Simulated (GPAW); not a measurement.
Consider Sr2NCl (R-3m).

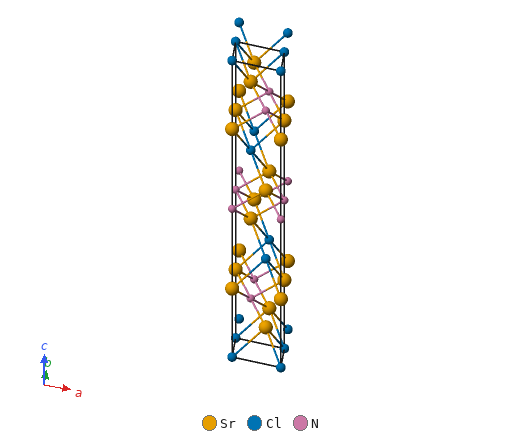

The structure (strontium orange, chlorine blue, nitrogen pink). Bonds to atoms that aren't drawn are left out. 1×2×1 conventional cells are drawn. Some periodic images of atoms are drawn too.

```cif
data_structure
_symmetry_space_group_name_H-M 'P 1'
_symmetry_Int_Tables_number 1
_cell_length_a 7.3188
_cell_length_b 7.3188
_cell_length_c 7.3188
_cell_angle_alpha 30.812
_cell_angle_beta 30.812
_cell_angle_gamma 30.812
_cell_volume 91.22
loop_
_atom_site_label
_atom_site_type_symbol
_atom_site_fract_x
_atom_site_fract_y
_atom_site_fract_z
_atom_site_occupancy
Sr1 Sr 0.76920 0.76920 0.76920 1
Sr2 Sr 0.23080 0.23080 0.23080 1
Cl3 Cl 0.00000 0.00000 0.00000 1
N4 N 0.50000 0.50000 0.50000 1
```

Absorber: atom 4, with 6 Sr at 2.61 Å (octahedral, site symmetry -3m). Method: GPAW, LDA, full core hole (charged cell), 12-atom cell with 6.7 Å between holes, 3×3×3 k points, dipole transitions, Gaussian full width 0.9 eV up to 4 eV, rising linearly to 3.5 eV at 25 eV.

Question: Predict the near-edge structure at the N K edge.

Main maxima up to 24 eV above the zero (height): 2.7 eV (2.79), 5.6 eV (1.69), 10.3 eV (1.10) and 21.5 eV (0.91). A K edge sees empty p states on the absorber. The total-energy difference plus the lowest empty eigenvalue puts the zero at 400.00 eV. One term is added: -7.76 eV, since the hole is spin-paired here and a spin-polarised one costs that much less in the free atom (computed apart). The photon energy is then 392.24 eV. The functional and the charged cell's background leave an error in such absolute values: in the free atom LDA prices this hole 3.5 eV below PBE (computed apart), and PBE is itself good to a few eV.

The N K spectrum (energy from the lowest empty level; intensity scaled to a mean of 1 over the first 20 eV; polarised curves are means over the symmetry-equivalent atoms):

| E (eV) | isotropic | ε ⊥ c | ε ∥ c |
| --- | --- | --- | --- |
| -2.0 | 0.00 | 0.00 | 0.00 |
| -0.5 | 0.00 | 0.00 | 0.00 |
| 1.0 | 0.52 | 0.42 | 0.70 |
| 2.5 | 2.68 | 2.51 | 3.02 |
| 4.0 | 1.18 | 1.33 | 0.86 |
| 5.5 | 1.69 | 1.75 | 1.57 |
| 7.0 | 1.19 | 1.19 | 1.21 |
| 8.5 | 0.70 | 0.76 | 0.56 |
| 10.0 | 1.08 | 1.23 | 0.78 |
| 11.5 | 0.95 | 0.96 | 0.93 |
| 13.0 | 0.75 | 0.61 | 1.02 |
| 14.5 | 0.62 | 0.56 | 0.75 |
| 16.0 | 0.64 | 0.64 | 0.64 |
| 17.5 | 0.74 | 0.76 | 0.70 |
| 19.0 | 0.73 | 0.77 | 0.66 |
| 20.5 | 0.85 | 0.89 | 0.77 |
| 22.0 | 0.90 | 0.87 | 0.96 |
| 23.5 | 0.75 | 0.69 | 0.87 |
| 25.0 | 0.63 | 0.61 | 0.66 |
| 26.5 | 0.61 | 0.62 | 0.59 |
| 28.0 | 0.65 | 0.67 | 0.59 |
| 29.5 | 0.65 | 0.71 | 0.54 |

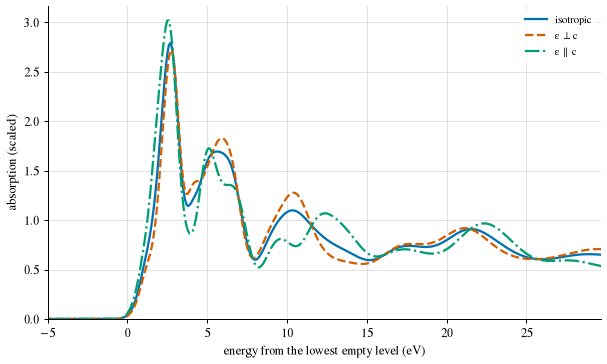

The N K edge.

The mesh is coarse (0.37 Å⁻¹ between points), so small maxima may be mesh ripples. The structure is a published determination, not relaxed.

What the underlying runs cost (GPAW, LDA, Sr2NCl, cutoff 500 eV), all on 2 MPI ranks of Arm Neoverse V2, shared host:

| run | atoms | k-mesh | spectrum's k-mesh | empty bands | core hole | wall time |
| --- | --- | --- | --- | --- | --- | --- |
| SCF | 4 | 7×7×7 | – | – | – | 1.8 min |
| core-level spectrum | 12 | 3×3×2 | 3×3×3 | 165 | FCH | 5.5 min |

[Banner, clock and machine lines of the logs are left out without a mark of their own.]

[Logs are printed without paths, hosts, clocks, repeated set-up lines and the standing remarks that a program may print on its own settings, such as how far it seeks lower states.]

[Hosts, paths, dates, database ids (printed as entryN), source tags and the programs' standing remarks are cut or masked in the printed files.]

[Lists of maxima count a maximum above −3 eV only where it reaches 4 % of the highest in the window and stands out from its surroundings by 2 % of it (1.5 % where it reaches 55 %); shoulders and weaker maxima are passed over, and of the rest the first, up to two pre-edge ones and the few strongest are named.]
